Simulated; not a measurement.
# Atoms in Na₂SO₄

Thenardite (Na₂SO₄) in the orthorhombic space group Fddd, with a = 5.755 Å, b = 9.546 Å and c = 12.058 Å. The picture shows the structure after relaxing cell and atoms with LDA.

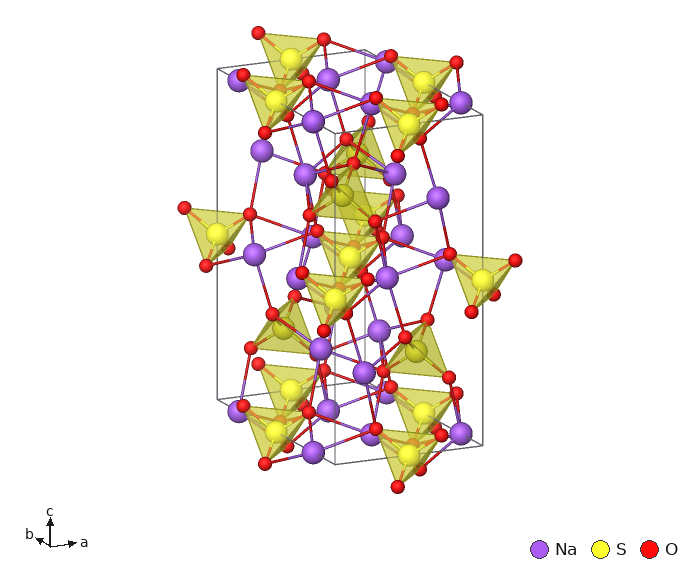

The S atoms sit inside the shaded polyhedra. Thin lines mark the conventional cell. Atoms beyond the cell are drawn where they complete the neighbours of those inside.

Each Na has six O neighbours, two at 2.27 Å and four at 2.36–2.45 Å. Each S has four O neighbours, 1.48 Å away, at the corners of a tetrahedron. No two SO₄ tetrahedra have an atom in common. Each O is bound to three Na and one S. The bonds link all atoms into one three-dimensional net.

With 8 formula units in a cell of 662.4 Å³ the density is 2.85 g/cm³.

Cost of the run (cell relaxation, LDA, Na2SO4, 14 atoms, k-mesh 4×4×4, cutoff 420 eV): 24 s of wall time on 4 threads of Arm Neoverse V1, shared host.
